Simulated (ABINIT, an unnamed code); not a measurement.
# A GW chain in ABINIT: SnS2 (P6_3mc), part 3 of 3

How does a plane-wave GW calculation on SnS2 (P6_3mc) run from the first input to the gap?

ABINIT 10.8.3; PBEsol and many-body steps on it, plane waves. Known limits of the many-body steps: not at the basis limit; no spin-orbit coupling; coarse k mesh.

So far. Step 3 (Bands along the symmetry lines): The gap is 1.316 eV, −0.016 eV from the run before at this level. Step 4 (Empty states on the mesh, 3×3×1 mesh, 765 bands): On this mesh the gap is 1.901 eV. The earlier step found 1.332 eV, so this mesh misses an edge.

## Step 5: Screening, 3×3×1 mesh, 697 bands, screening to 217.7 eV

The RPA dielectric matrix is built and inverted for each q.

This step: RPA screening on PBEsol, plane waves, norm-conserving pseudopotentials.

run.abi

```
acell 3*1.0 Angstrom
rprim 
  3.675846880480 -0.000000000020 0.000000000000
  -1.837923440222 3.183376778928 0.000000000000
  0.000000000000 0.000000000000 12.338948620000
ntypat 2
znucl 50 16
natom 6
typat 1 1 2 2 2 2
xred 
  0.333333333333 0.666666666667 0.625000000000
  0.666666666667 0.333333333333 0.125000000000
  0.666666666667 0.333333333333 0.743404120000
  0.333333333333 0.666666666667 0.243404120000
  0.000000000000 0.000000000000 0.006587810000
  0.000000000000 0.000000000000 0.506587810000
pp_dirpath "pseudos"
pseudos "Sn.upf, S.upf"
ecut 38
ngkpt 3 3 1
nshiftk 1
shiftk 0 0 0
kptopt 1
chksymbreak 0
istwfk *1
occopt 1
irdwfk 1
optdriver 3
nband 697
ecuteps 8
inclvkb 2
awtr 1
symchi 1
indata_prefix "in"
outdata_prefix "out"
tmpdata_prefix "tmp"
```

Run with:

```console
OMP_NUM_THREADS=1 mpirun -n 8 abinit run.abi > log
```

Numbers of over 12 decimals in the logs are rounded to 6 here.

The log of the run:

```text
.Version 10.8.3 of ABINIT. v10.8.2 released Aug 2026.

 Symmetries : space group P6_3 m c (#186); Bravais hP (primitive hexag.)
[... echo of the input left out ...]
== DATASET  1 ==================================================================
-   mpi_nproc: 8, omp_nthreads: 1 (-1 if OMP is not activated)

--- !DatasetInfo
iteration_state: {dtset: 1, }
dimensions: {natom: 6, nkpt: 3, mband: 697, nsppol: 1, nspinor: 1, nspden: 1, mpw: 11033, }
cutoff_energies: {ecut:  38.0, pawecutdg:  -1.0, }
electrons: {nelect:   6.80000000E+01, charge:   0.00000000E+00, occopt:   1.00000000E+00, tsmear:   1.00000000E-02, }

 SCREENING: Calculation of the susceptibility and dielectric matrices

 Based on a program developped by R.W. Godby, V. Olevano, G. Onida, and L. Reining.
 Incorporated in ABINIT by V. Olevano, G.-M. Rignanese, and M. Torrent.
.Using double precision arithmetic ; gwpc =  8

[... cell and pseudopotentials left out ...]
--------------------------------------------------------------------------------

 ==== K-mesh for the wavefunctions ====
 Number of points in the irreducible wedge :     3
[... list of points left out ...]
 Together with 12 symmetry operations and time-reversal symmetry
 yields     9 points in the full Brillouin Zone.

 ==== Q-mesh for the screening function ====
 Number of points in the irreducible wedge :     3
[... list of points left out ...]
 Together with 12 symmetry operations and time-reversal symmetry
 yields     9 points in the full Brillouin Zone.

 setmesh: FFT mesh size selected  =    25x   25x   96
          total number of points  =        60000

 vcoul_init : cutoff-mode = AUXILIARY_FUNCTION
 q-points for optical limit:   1
     1)      0.000010    0.000020    0.000030

- screening: taking advantage of time-reversal symmetry
- Maximum band index for partially occupied states nbvw = 34
- Remaining bands to be divided among processors   nbcw = 663
- Number of bands treated by each node ~82

 Number of electrons calculated from density =   68.0000; Expected =   68.0000
 average of density, n =  0.069789
 r_s =    1.5067
 omega_plasma =   25.4830 [eV]

 calculating chi0 at frequencies [eV] :
  1    0.000000E+00    0.000000E+00
  2    0.000000E+00    2.548296E+01

--------------------------------------------------------------------------------
  q-point number  1        q = ( 0.000000, 0.000000, 0.000000) [r.l.u.]
--------------------------------------------------------------------------------
[... chi0 elements left out ...]
 For q-point:  0.000010 0.000020 0.000030
  dielectric constant =  12.3553
  dielectric constant without local fields =  13.9466

  Average fulfillment of the sum rule on Im[epsilon] for q-point    1 :     88.96  [%]
[... wings left out ...]
  q-point number  2        q = ( 0.333333, 0.000000, 0.000000) [r.l.u.]
--------------------------------------------------------------------------------
[... chi0 elements left out ...]
  Average fulfillment of the sum rule on Im[epsilon] for q-point    2 :     88.24  [%]

 [... 1 further q-points ...]
```

Numbers from this step:

```
ε∞ with local fields, on this mesh, along the program's q direction : 12.36
the same without local fields                                       : 13.95
plasma frequency                                                    : 25.48 eV
plane waves in the screening matrix                                 : 1091
```

Local fields lower ε∞ by 11 %. On a Γ-centred mesh this coarse the value itself is usually too large, while a short band sum pulls it down.

## Step 6: Self-energy, 3×3×1 mesh, 697 bands, screening to 217.7 eV

The self-energy is evaluated for the states that the input lists, and the levels follow from it, in one-shot runs by the linearised quasiparticle equation.

This step: G0W0 on PBEsol, plane waves, norm-conserving pseudopotentials.

run.abi: that of step 5 with these lines changed.

```diff
@@ -27,8 +27,17 @@
 irdwfk 1
-optdriver 3
+optdriver 4
 nband 697
+gwcalctyp 0
+ecutsigx 38
+symsigma 1
+nkptgw 2
+kptgw 
+  0.0000000000 0.0000000000 0.0000000000
+  0.3333333333 0.0000000000 0.0000000000
+bdgw 
+  32 36
+  33 36
 ecuteps 8
-inclvkb 2
-awtr 1
-symchi 1
+irdscr 1
+ppmodel 1
 indata_prefix "in"
```

The log of the run:

```text
.Version 10.8.3 of ABINIT. v10.8.2 released Aug 2026.

 Symmetries : space group P6_3 m c (#186); Bravais hP (primitive hexag.)
[... echo of the input left out ...]
== DATASET  1 ==================================================================
-   mpi_nproc: 8, omp_nthreads: 1 (-1 if OMP is not activated)

--- !DatasetInfo
iteration_state: {dtset: 1, }
dimensions: {natom: 6, nkpt: 3, mband: 697, nsppol: 1, nspinor: 1, nspden: 1, mpw: 11033, }
cutoff_energies: {ecut:  38.0, pawecutdg:  -1.0, }
electrons: {nelect:   6.80000000E+01, charge:   0.00000000E+00, occopt:   1.00000000E+00, tsmear:   1.00000000E-02, }

 SIGMA: Calculation of the GW corrections

 Based on a program developped by R.W. Godby, V. Olevano, G. Onida, and L. Reining.
 Incorporated in ABINIT by V. Olevano, G.-M. Rignanese, and M. Torrent.
.Using double precision arithmetic ; gwpc =  8

[... cell and pseudopotentials left out ...]
--------------------------------------------------------------------------------

 ==== K-mesh for the wavefunctions ====
 Number of points in the irreducible wedge :     3
[... list of points left out ...]
 Together with 12 symmetry operations and time-reversal symmetry
 yields     9 points in the full Brillouin Zone.

 ==== Q-mesh for screening function ====
 Number of points in the irreducible wedge :     3
[... list of points left out ...]
 Together with 12 symmetry operations and time-reversal symmetry
 yields     9 points in the full Brillouin Zone.

 vcoul_init : cutoff-mode = AUXILIARY_FUNCTION
 q-points for optical limit:   1
     1)      0.000010    0.000020    0.000030
 setmesh: FFT mesh size selected  =    45x   45x  144
          total number of points  =       291600

 Number of electrons calculated from density =   68.0000; Expected =   68.0000
 average of density, n =  0.069789
 r_s =    1.5067
 omega_plasma =   25.4830 [eV]

 === KS Band Gaps ===
  >>>> For spin  1
   Minimum direct gap =   1.9581 [eV], located at k-point      :   0.0000  0.0000  0.0000
   Fundamental gap    =   1.9007 [eV], Top of valence bands at :   0.0000  0.0000  0.0000
                                       Bottom of conduction at :   0.3333  0.0000  0.0000
 SIGMA fundamental parameters:
 PLASMON POLE MODEL  1
 number of plane-waves for SigmaX                11033
 number of plane-waves for SigmaC and W           1091
 number of plane-waves for wavefunctions         11033
 number of bands                                   697
 number of independent spin polarizations            1
 number of spinorial components                      1
 number of k-points in IBZ                           3
 number of q-points in IBZ                           3
 number of symmetry operations                      12
 number of k-points in BZ                            9
 number of q-points in BZ                            9
 number of frequencies for dSigma/dE                 9
 frequency step for dSigma/dE [eV]                0.25
 number of omega for Sigma on real axis              0
 max omega for Sigma on real axis  [eV]           0.00
 zcut for avoiding poles [eV]                     0.10

 EPSILON^-1 parameters (SCR file):
 dimension of the eps^-1 matrix on file           1091
 dimension of the eps^-1 matrix used              1091
 number of plane-waves for wavefunctions         11033
 number of bands                                   697
 number of q-points in IBZ                           3
 number of frequencies                               2
 number of real frequencies                          1
 number of imag frequencies                          1

 matrix elements of self-energy operator (all in [eV])

 Perturbative Calculation

--- !SelfEnergy_ee
iteration_state: {dtset: 1, }
kpoint     : [   0.000,    0.000,    0.000, ]
spin       : 1
KS_gap     :    1.958
QP_gap     :    3.038
Delta_QP_KS:    1.080
data: !SigmaeeData |
     Band     E0 <VxcDFT>   SigX SigC(E0)      Z dSigC/dE  Sig(E)    E-E0       E
       32   3.733 -13.600 -16.567   1.851   0.764  -0.308 -14.452  -0.852   2.881
       33   3.733 -13.600 -16.567   1.851   0.764  -0.308 -14.452  -0.852   2.881
       34   3.833 -13.191 -16.329   1.942   0.762  -0.313 -14.102  -0.911   2.922
       35   5.791 -12.841  -8.712  -3.915   0.791  -0.265 -12.671   0.169   5.960
       36   6.769 -13.733  -9.378  -4.063   0.785  -0.273 -13.504   0.229   6.998

--- !SelfEnergy_ee
iteration_state: {dtset: 1, }
kpoint     : [   0.333,    0.000,    0.000, ]
spin       : 1
KS_gap     :    1.982
QP_gap     :    3.040
Delta_QP_KS:    1.059
data: !SigmaeeData |
     Band     E0 <VxcDFT>   SigX SigC(E0)      Z dSigC/dE  Sig(E)    E-E0       E
       33   3.705 -13.124 -16.233   1.928   0.763  -0.311 -14.025  -0.901   2.804
       34   3.752 -13.474 -16.427   1.827   0.763  -0.310 -14.334  -0.860   2.892
       35   5.733 -12.635  -8.694  -3.689   0.788  -0.268 -12.436   0.199   5.932
       36   5.996 -12.763  -8.698  -3.795   0.788  -0.270 -12.551   0.213   6.208

== END DATASET(S) ==============================================================
================================================================================

 -outvars: echo values of variables after computation  --------
           etotal      0.0000000000E+00
            nband         697
             nkpt           3
          spgroup         186
 [... the other variables as echoed above ...]

 Calculation completed.
```

Numbers from this step:

```
G0W0 gap on the points computed              : 3.010 eV
starting gap on the mesh                     : 1.901 eV
k of the valence top                         : 0, 0, 0
k of the conduction bottom                   : 0.3333, 0, 0
Z at the valence top                         : 0.762
Z at the conduction bottom                   : 0.788
least direct G0W0 gap on the computed points : 3.038 eV
```

The gap on the mesh goes from 1.90 eV to 3.01 eV, a correction of +1.11 eV. The start differs from the 1.33 eV found before because the two sample other k points.

Limits: finite bands, cutoff and mesh; no spin-orbit coupling; coarse k mesh. v1 is the top filled band, c1 the lowest empty one. The levels before and after the correction (eV, zero at the valence-band top of each column):

```csv
,conduction bottom,valence top
Kohn-Sham,1.90,0.00
G0W0,3.01,0.00
```

```csv
,level,energy (eV)
Kohn-Sham,Γ v3-v2,-0.099
Kohn-Sham,Γ v1,0.000
Kohn-Sham,Γ c1,1.958
Kohn-Sham,Γ c2,2.936
Kohn-Sham,(0.333 0 0) v2,-0.128
Kohn-Sham,(0.333 0 0) v1,-0.081
Kohn-Sham,(0.333 0 0) c1,1.901
Kohn-Sham,(0.333 0 0) c2,2.163
G0W0,Γ v3-v2,-0.041
G0W0,Γ v1,0.000
G0W0,Γ c1,3.038
G0W0,Γ c2,4.076
G0W0,(0.333 0 0) v2,-0.118
G0W0,(0.333 0 0) v1,-0.030
G0W0,(0.333 0 0) c1,3.010
G0W0,(0.333 0 0) c2,3.286
```

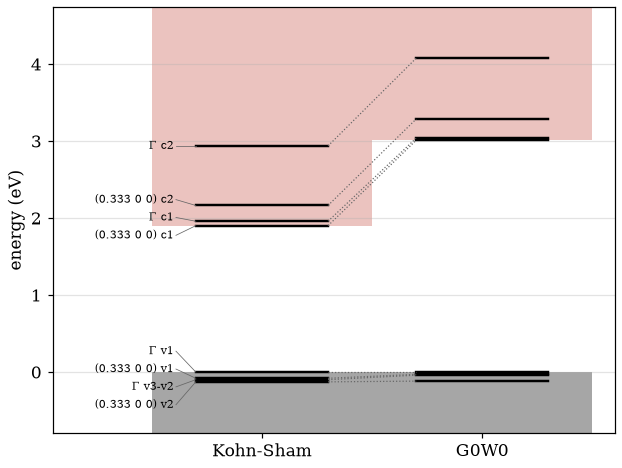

Levels before and after the correction. Shaded: valence and conduction bands.

## Step 8: Summary of results

| Property | Result |
| --- | --- |
| PBEsol gap | 1.32 eV, indirect |
| G0W0 gap on the mesh | 3.01 eV |
| G0W0 gap over the zone (rigid shift) | 2.43 eV |
| GW settings | 3×3×1 mesh, 697 bands, screening to 217.7 eV, Godby-Needs plasmon pole |
| known limits | not at the basis limit; no spin-orbit coupling; coarse k mesh |

**Reading.** G0W0 moves the gap on the mesh from 1.90 eV to 3.01 eV (+1.11 eV), with Z of 0.76 and 0.79 at the edges. The mesh misses the band edges by 0.58 eV in all; a rigid shift gives 2.43 eV for the zone. Local fields lower the RPA ε∞ on this mesh from 13.95 to 12.36; a Γ-centred mesh this coarse tends to raise both, most where the direct gap is narrow, while a short band sum lowers them. Only 2 of the mesh's irreducible points were corrected, so a valley elsewhere could overtake. The dearest step here is «empty states on the mesh». Bands and cutoff are finite, so the gap is not at the basis limit. The miss can reach some tenths of an eV and take either sign; the mesh is an error of its own. In the G0W0 run levels were corrected at 2 k points alone, so a gap called «on the mesh» is the least over those, and an edge elsewhere would be missed. A denser mesh or path gives a starting gap of 1.32 eV: the GW mesh misses a band edge, so its gaps are not the fundamental one. The 3×3×1 mesh is coarse for this cell, which bears on the long-range parts of exchange and screening. The many-body steps are scalar-relativistic: spin-orbit coupling is not in them.

[Paths, hosts, dates, memory and timing lines, banners, echoed tables and standing remarks are left out of the program output.]

[Logs are printed without paths, hosts, clocks, repeated set-up lines and the standing remarks that a program may print on its own settings, such as how far it seeks lower states.]

[Runs of the session that timed out or met a known fault of the program may be left out.]

[Hosts, paths, dates, database ids (printed as entryN), source tags and the programs' standing remarks are cut or masked in the printed files.]

[G0W0 gaps are taken among the corrected bands and points alone; a level outside them can change the order at an edge.]

[Where the unnamed code stands beside ABINIT at settings called matched, ABINIT's density can come from a denser mesh and the files from another edition; pairs whose starting gaps differed by over 0.03 eV were left out, so agreement reads better than it is.]
